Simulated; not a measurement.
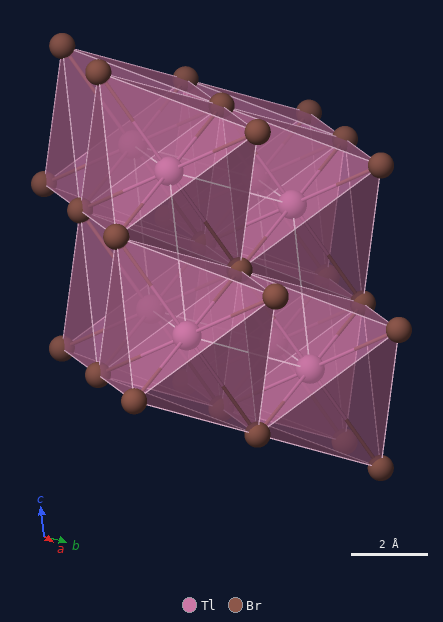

Fig. 1: The structure as given in the input (polyhedral view of the reduced cell, seen slightly off an axis; polyhedra are completed across the faces of the cell).

## Single-point calculation, with input and output: TlBr

- system: TlBr (2 atoms in the cell)
- method: DFT, PBEsol, all-electron LAPW, Dirac equation with spin-orbit coupling; levels at fixed fractional wave vectors of a strained or displaced cell

The structure derives from a Materials Project entry. It belongs to a series of runs on one base structure; here: film at in-plane strain +0.005.

The input
```yaml
crystal:
  lattice:
    - [3.29634144032, 3.29634144032, 0.0]
    - [-3.29634144032, 3.29634144032, 0.0]
    - [0.0, 3.29634144032, 3.27258812016]
  atoms:
    - { symbol: Tl, position: [0.0, 0.0, 0.0] }
    - { symbol: Br, position: [0.5, 0.5, 0.0] }
kpoints:
  mp_grid: { grid: [6, 6, 6] }
scf:
  occupations: { method: fixed }
  convergence: { dr2_threshold: 1.0e-10 }
hamiltonian:
  xc: pbesol
  pseudopotentials: { kind: all_electron, lapw: { basis_error: 0.0005 } }
magnetization:
  noncollinear: true
  spin_orbit: true
output:
  forces: true
  stress: true
  eigenstates:
    kpoints:
      - [0.0, 0.0, 0.0]
      - [0.5, 0.0, 0.0]
      - [0.0, 0.5, 0.5]
      - [0.0, -0.5, 0.0]
      - [0.5, 0.0, 0.5]
      - [-0.5, -0.5, -0.5]
      - [-0.5, 0.5, 0.0]
      - [0.0, 0.0, -0.5]
  eigenvalues: true
```

Hardware: 1 thread of Arm Neoverse V1, 112 GiB of memory available, shared host.

Launched with:
```bash
dft run input.yaml --threads 1 --pin off --max-ram 3072MiB --backend cpu --events-out ev --progress --plain --runs-dir out
```

What the program printed
```
LAPW: plane waves up to 6.651 Å⁻¹, error target 5.0e-4 eV per atom; Dirac's equation on spinors; Br in spheres of 1.521 Å, 25 of its electrons in bands; Tl in spheres of 1.751 Å, 35 of its electrons in bands (how accurate: hamiltonian.pseudopotentials.lapw.basis_error, Limitations)
Engine: dft, aarch64-unknown-linux-gnu
Pseudopotentials: kind: all_electron
Pseudopotential: Tl, LAPW, valence charge 35, lapw/all_electron/dirac/gaussian/Tl, Dirac's equation, gaussian nucleus
Pseudopotential: Br, LAPW, valence charge 25, lapw/all_electron/dirac/gaussian/Br, Dirac's equation, gaussian nucleus
Functional definition: PBEsol
  exchange = pbesol_x
  correlation = pbesol_c
davidson cushion auto → on  (no smearing: the cushion is to keep the highest requested band from converging to the state above it; pin scf.eigensolver.cushion to override)
non-collinear run that drives no moment, with spin-orbit: no starting moment large enough to seed its density (crystal.atoms[].spin), no starting occupations that ask for one, no magnetisation constraint and no magnetic field, so the semilocal B_xc is pinned to zero
Crystal: 2 atoms, lattice volume = 71.119 Å³
Basis set: ecut = 168.558445954681 eV, 339 PW (Γ), exchange–correlation at level 2
Bands: 72, of which v1, the nominal top of the filled ones, is band 60 counted from 1 (59 counted from 0)
Symmetry: 16 space group operations + 16 with time reversal
Magnetic group: BNS 139.532 (UNI 1192), of the structure as read, at distance tolerance 4.1e-5 Å
k-points: 30 of 216
Non-local potential: Tl, projectors of the file, none
Non-local potential: Br, projectors of the file, none
Initial density: superposition of atomic densities (chi_scale 0.1, normalization cell, long waves kept (reshape's long-wave potential 0.00 eV rms))
Initial wavefunctions: plane waves of lowest kinetic energy (no species holds an atomic orbital)
Functional: x = pbesol(κ = 0.804, μ = 0.12345679012345678), c = pbesol(β = 0.046)
iter 1 solved again at ethr=6.43e-4 eV; its pass at ethr=1.00e-1 eV (dr2=3.86e-1 eV) is discarded
SCF iter   1: F=—  HF=-622681.431685 eV  |F-HF|=—  |Δ(HF+E_count)|=         —  Δρ=1.40e-2  dr2=3.86e-1  dr2_m=0.00e0 (ungated)  ethr=6.43e-4  |M|=0.00e0 ∫|m|=0.00e0 μB  β_m=0.30  ⟨swp⟩=2.5  Hψ=13039  notcnv=0
preconditioner: auto → none  [insulator: Δε(μ)=1.944 eV  Ē_g=14.235 eV  n_scr=14 (ndim 8)  ℏωp=19.7 eV  f_vac=0.267  ε∞_Penn≈2.9]
SCF iter   2: F=—  HF=-622681.272012 eV  |F-HF|=—  |Δ(HF+E_count)|=   1.60e-1  Δρ=5.95e-3  dr2=6.81e-2  dr2_m=0.00e0 (ungated)  ethr=6.43e-4  |M|=0.00e0 ∫|m|=0.00e0 μB  β_m=0.37  ⟨swp⟩=2.1  Hψ=6756  notcnv=0
iter 3 solved again at ethr=9.51e-6 eV; its pass at ethr=1.13e-4 eV (dr2=5.70e-3 eV) is discarded
SCF iter   3: F=—  HF=-622681.259172 eV  |F-HF|=—  |Δ(HF+E_count)|=   1.28e-2  Δρ=1.95e-3  dr2=5.70e-3  dr2_m=0.00e0 (ungated)  ethr=9.51e-6  |M|=0.00e0 ∫|m|=0.00e0 μB  β_m=0.52  ⟨swp⟩=2.0  Hψ=11520  notcnv=0
SCF iter   4: F=—  HF=-622681.260888 eV  |F-HF|=—  |Δ(HF+E_count)|=   1.72e-3  Δρ=4.54e-4  dr2=2.81e-4  dr2_m=0.00e0 (ungated)  ethr=9.51e-6  |M|=0.00e0 ∫|m|=0.00e0 μB  β_m=0.56  ⟨swp⟩=3.0  Hψ=7091  notcnv=0
SCF iter   5: F=—  HF=-622681.261139 eV  |F-HF|=—  |Δ(HF+E_count)|=   2.50e-4  Δρ=6.74e-5  dr2=4.94e-6  dr2_m=0.00e0 (ungated)  ethr=4.69e-7  |M|=0.00e0 ∫|m|=0.00e0 μB  β_m=0.57  ⟨swp⟩=3.7  Hψ=7302  notcnv=0
SCF iter   6: F=—  HF=-622681.261147 eV  |F-HF|=—  |Δ(HF+E_count)|=   8.27e-6  Δρ=2.66e-5  dr2=8.29e-7  dr2_m=0.00e0 (ungated)  ethr=8.24e-9  |M|=0.00e0 ∫|m|=0.00e0 μB  β_m=0.65  ⟨swp⟩=3.8  Hψ=7430  notcnv=0
SCF iter   7: F=—  HF=-622681.261149 eV  |F-HF|=—  |Δ(HF+E_count)|=   2.03e-6  Δρ=3.82e-6  dr2=1.52e-8  dr2_m=0.00e0 (ungated)  ethr=1.38e-9  |M|=0.00e0 ∫|m|=0.00e0 μB  β_m=0.69  ⟨swp⟩=4.0  Hψ=7564  notcnv=0
SCF iter   8: F=—  HF=-622681.261149 eV  |F-HF|=—  |Δ(HF+E_count)|=   7.01e-8  Δρ=8.67e-7  dr2=7.72e-10  dr2_m=0.00e0 (ungated)  ethr=2.54e-11  |M|=0.00e0 ∫|m|=0.00e0 μB  β_m=0.73  ⟨swp⟩=4.1  Hψ=7685  notcnv=0
SCF iter   9: F=-622681.261149 eV  HF=-622681.261149 eV  |F-HF|=5.82e-10  |Δ(HF+E_count)|=   3.96e-9  Δρ=1.11e-7  dr2=1.26e-11  dr2_m=0.00e0 (ungated)  ethr=1.25e-11 (applied; sched 1.29e-12)  |M|=0.00e0 ∫|m|=0.00e0 μB  ⟨swp⟩=3.7  Hψ=7377  notcnv=0
SCF 1 converged in 9 iterations: F = -622681.261149 eV  dr2 = 1.26e-11
```

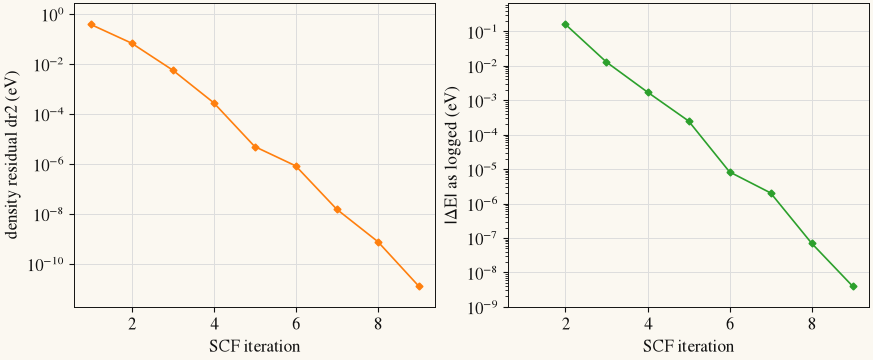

Fig. 2: Convergence of the self-consistent field: density residual dr2 and size of the energy change against the SCF iteration. The residual falls at every step.

```
NSCF: frozen V_eff on 8 k-points
SCF converged after 9 iterations
Magnetization: |M| = 0.0000 μB,  M = (+0.0000, +0.0000, +0.0000) μB
Absolute magnetization: 0.0000 μB (∫|m|)
  site 0: m = (+0.0000, +0.0000, +0.0000) μB, |m| = 0.0000 μB  (R = 1.75 Å)
  site 1: m = (+0.0000, +0.0000, +0.0000) μB, |m| = 0.0000 μB  (R = 1.52 Å)
Free energy (F): -622681.261149 eV
Harris-Foulkes:  -622681.261149 eV  (|F-HF|=5.82e-10)
Internal energy: -622681.261149 eV  (E = F + TS)
E sigma→0 (E₀):  -622681.261149 eV
Fermi energy:    7.142641 eV
--- Per-component energies (eV) ---
  E_band       = -3977.705848
  E_kinetic    = 711449.959480
  E_xc         = -12705.818856
  E_electrostatic = -1321425.401773  (all electrons and nuclei)
  E_smearing   = -0.000000  (= −TS)
  E_closure    = 0.000000  (closes the sum)
  E_atoms      = -622675.286020  (free atoms, spherical and without spin; not in F)
  Σ components = -622681.261149   (vs F -622681.261149, Δ=0.00e0)
  Basis errors (estimates in eV, not in F): energy 2.0e-4 per atom: plane waves 1.9e-4 (9.9e-5 summed), levels above the bands 0.0e0, relativity 4.9e-8, radial functions 1.9e-5, core shells 2.9e-9; eigenvalues (radial functions only) 3.4e-5; not estimated: angular momenta, meshes, grids; target (lapw.basis_error) 5.0e-4; muffin-tin radii Br 1.521 Å, Tl 1.751 Å
--- Forces (eV/Å), atoms counted from 1 ---
  atom   1  Tl    -0.00000000     0.00000000     0.00000000
  atom   2  Br     0.00000000     0.00000000     0.00000000
  max |Σ_I F_I| component: 8.08e-28 eV/Å
--- Stress (GPa, compression-positive) ---
       -0.463047       0.000000       0.000000
        0.000000      -0.463047       0.000000
        0.000000       0.000000      -0.190444
  P = ⅓ Tr σ = -0.3722 GPa (-3.722 kbar)
--- Band table (eV; the first three rows and the last of 30) ---
  k-point 0: bands = ["-223.6879", "-223.6879", "-163.9709", "-163.9709", "-157.1375", "-157.1375", "-157.1370", "-157.1370", "-117.9387", "-117.9387", "-103.6534", "-103.6534", "-103.6519", "-103.6519", "-103.6513", "-103.6513", "-99.0538", "-99.0538", "-99.0523", "-99.0523", "-99.0519", "-99.0519", "-99.0509", "-99.0509", "-78.2953", "-78.2953", "-58.0076", "-58.0076", "-58.0058", "-58.0058", "-53.4969", "-53.4969", "-53.4963", "-53.4963", "-52.4121", "-52.4121", "-52.4117", "-52.4117", "-52.4113", "-52.4113", "-6.9983", "-6.9983", "-4.2201", "-4.2201", "-4.2188", "-4.2188", "-2.0344", "-2.0344", "-2.0323", "-2.0323", "-2.0308", "-2.0308", "2.8077", "2.8077", "4.8748", "4.8748", "5.4117", "5.4117", "5.4298", "5.4298", "11.8232", "11.8232", "13.8611", "13.8611", "13.9334", "13.9334", "15.0046", "15.0046", "15.0255", "15.0255", "15.1354", "15.1354"]
  k-point 1: bands = ["-223.6879", "-223.6879", "-163.9709", "-163.9709", "-157.1375", "-157.1375", "-157.1370", "-157.1370", "-117.9387", "-117.9387", "-103.6534", "-103.6534", "-103.6519", "-103.6519", "-103.6513", "-103.6513", "-99.0538", "-99.0538", "-99.0523", "-99.0523", "-99.0519", "-99.0519", "-99.0509", "-99.0509", "-78.2953", "-78.2953", "-58.0076", "-58.0076", "-58.0059", "-58.0059", "-53.4969", "-53.4969", "-53.4963", "-53.4963", "-52.4121", "-52.4121", "-52.4117", "-52.4117", "-52.4113", "-52.4113", "-6.9432", "-6.9432", "-4.2183", "-4.2183", "-4.2162", "-4.2162", "-2.0393", "-2.0393", "-2.0341", "-2.0341", "-2.0220", "-2.0220", "2.4372", "2.4372", "4.8799", "4.8799", "5.2888", "5.2888", "6.0376", "6.0376", "10.6735", "10.6735", "12.4804", "12.4804", "13.3093", "13.3093", "13.9638", "13.9638", "16.2943", "16.2943", "16.6047", "16.6047"]
  k-point 2: bands = ["-223.6879", "-223.6879", "-163.9709", "-163.9709", "-157.1375", "-157.1375", "-157.1370", "-157.1370", "-117.9387", "-117.9387", "-103.6534", "-103.6534", "-103.6519", "-103.6519", "-103.6513", "-103.6513", "-99.0538", "-99.0538", "-99.0523", "-99.0523", "-99.0519", "-99.0519", "-99.0509", "-99.0509", "-78.2953", "-78.2953", "-58.0077", "-58.0077", "-58.0059", "-58.0059", "-53.4969", "-53.4969", "-53.4963", "-53.4963", "-52.4121", "-52.4121", "-52.4117", "-52.4117", "-52.4113", "-52.4113", "-6.8648", "-6.8648", "-4.2145", "-4.2145", "-4.1775", "-4.1775", "-2.0356", "-2.0356", "-1.9965", "-1.9965", "-1.9942", "-1.9942", "2.4255", "2.4255", "4.6010", "4.6010", "4.9908", "4.9908", "5.2879", "5.2879", "10.8646", "10.8646", "12.3622", "12.3622", "12.9879", "12.9879", "13.3154", "13.3154", "17.6824", "17.6824", "18.1819", "18.1819"]
  k-point 29: bands = ["-223.6879", "-223.6879", "-163.9709", "-163.9709", "-157.1375", "-157.1375", "-157.1370", "-157.1370", "-117.9387", "-117.9387", "-103.6534", "-103.6534", "-103.6519", "-103.6519", "-103.6513", "-103.6513", "-99.0538", "-99.0538", "-99.0523", "-99.0523", "-99.0519", "-99.0519", "-99.0509", "-99.0509", "-78.2953", "-78.2953", "-58.0077", "-58.0077", "-58.0059", "-58.0059", "-53.4969", "-53.4969", "-53.4963", "-53.4963", "-52.4121", "-52.4121", "-52.4117", "-52.4117", "-52.4113", "-52.4113", "-6.8286", "-6.8286", "-4.2140", "-4.2140", "-4.1570", "-4.1570", "-2.0372", "-2.0372", "-2.0008", "-2.0008", "-1.9531", "-1.9531", "2.6174", "2.6174", "3.9525", "3.9525", "4.4186", "4.4186", "5.8126", "5.8126", "10.9506", "10.9506", "12.1429", "12.1429", "12.2296", "12.2296", "14.7156", "14.7156", "17.4127", "17.4127", "18.5036", "18.5036"]
```

Key numbers

| quantity | value |
| --- | --- |
| outcome | converged |
| space group (tolerance 0.01 Å) | I4/mmm (139) |
| electrons in bands (core shells apart) | 60 |
| free energy | −622681.2611 eV |
| Fermi energy | 7.143 eV |
| gap on the k-point mesh | 1.63 eV |
| net moment of the cell | 0.00 μB |
| integrated absolute moment | 0.00 μB |
| pressure | −0.37 GPa |
| largest force (length of the vector) | under 0.001 eV/Å |
| wall time | 2.5 min |
| peak memory | 0.51 GiB |
